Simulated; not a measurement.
**COS: single-point calculation**

- system: COS
- method: RKS B3LYP-D4/def2-TZVPPD

The input adds 1 ghost centres (basis functions without nuclei or electrons, not drawn) at the places of a partner molecule, so the energy is that in the basis of the pair. The geometry: rigid move from PBE0-D4/def2-TZVPD.

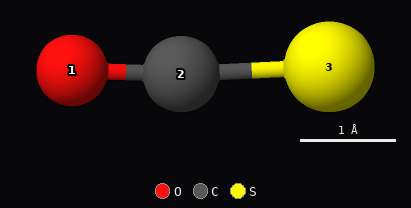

Fig. 1: The structure (ball-and-stick view, seen at a tilt; atoms are numbered from 1 in the order of the input).

**The input**
```yaml
crystal:
  periodic: [false, false, false]
  atoms:
    - {symbol: O, position_ang: [0.250631, -1.321605, 0.432064]}
    - {symbol: C, position_ang: [0.038872, -0.201635, 0.593811]}
    - {symbol: S, position_ang: [-0.243187, 1.291085, 0.959620]}
basis:
  gaussian:
    orbitals: "def2-TZVPPD.json"
    ghost_atoms:
      - {symbol: Br, position_ang: [-0.059645, 0.298959, -2.556826]}
hamiltonian: {xc: {name: B3LYP}, dispersion: d4}
```

Launched with:
```bash
dft run in.yaml --threads 4 --pin off --events-out ev --progress --plain --max-ram 9574MiB
```

**The program's output**
```
Functional definition: B3LYP
  name "B3LYP"
  cite "Stephens, Devlin, Chabalowski & Frisch, J. Phys. Chem. 98, 11623 (1994) doi:10.1021/j100096a001"
  cite "Becke, Phys. Rev. A 38, 3098 (1988) doi:10.1103/PhysRevA.38.3098"
  cite "Lee, Yang & Parr, Phys. Rev. B 37, 785 (1988) doi:10.1103/PhysRevB.37.785"
  cite "Vosko, Wilk & Nusair, Can. J. Phys. 58, 1200 (1980) doi:10.1139/p80-159"
  parameter a0 = 0.2
  parameter ax = 0.72
  parameter ac = 0.81
  exchange = (1 - a0 - ax)*slater_x + ax*b88_x + a0*exact_x
  correlation = (1 - ac)*vwn_rpa_c + ac*lyp_c
1116 factors; their error is unknown
mean field evaluation 1: about -13917.3712 eV, gradient 4.9e1 eV
mean field evaluation 2: about -13895.0161 eV, gradient 1.1e2 eV
mean field evaluation 4: about -13921.6154 eV, gradient 1.0e1 eV
mean field evaluation 8: about -13921.8777 eV, gradient 1.7e-1 eV
mean field evaluation 16: about -13921.8777 eV, gradient 1.9e-5 eV
mean field -13921.87773018 eV, -511.6195699964 hartree, gradient 1.9e-5 eV, S^2 0.000000; 0 other end points of the search recorded, 0 dependent functions left out
reference -13921.87797220 eV, -511.6195788904 hartree; 15, 15 occupied and 170, 170 virtual orbitals, 1116 factors
Total energy: -13921.95589129 eV, -511.6224423644 hartree
```

**Results in brief**

| quantity | value |
| --- | --- |
| outcome | converged |
| total energy | −13921.9559 eV |
| mean-field energy | −13921.8780 eV |
| dispersion energy | −0.0779 eV |
| SCF solution under orbital rotations | stable |
| hardware | 4 threads of Arm Neoverse V2, 23 GiB of memory available, shared host |
| wall time | 1.2 s (CPU time 4.5 s) |
| peak memory | 0.43 GiB |
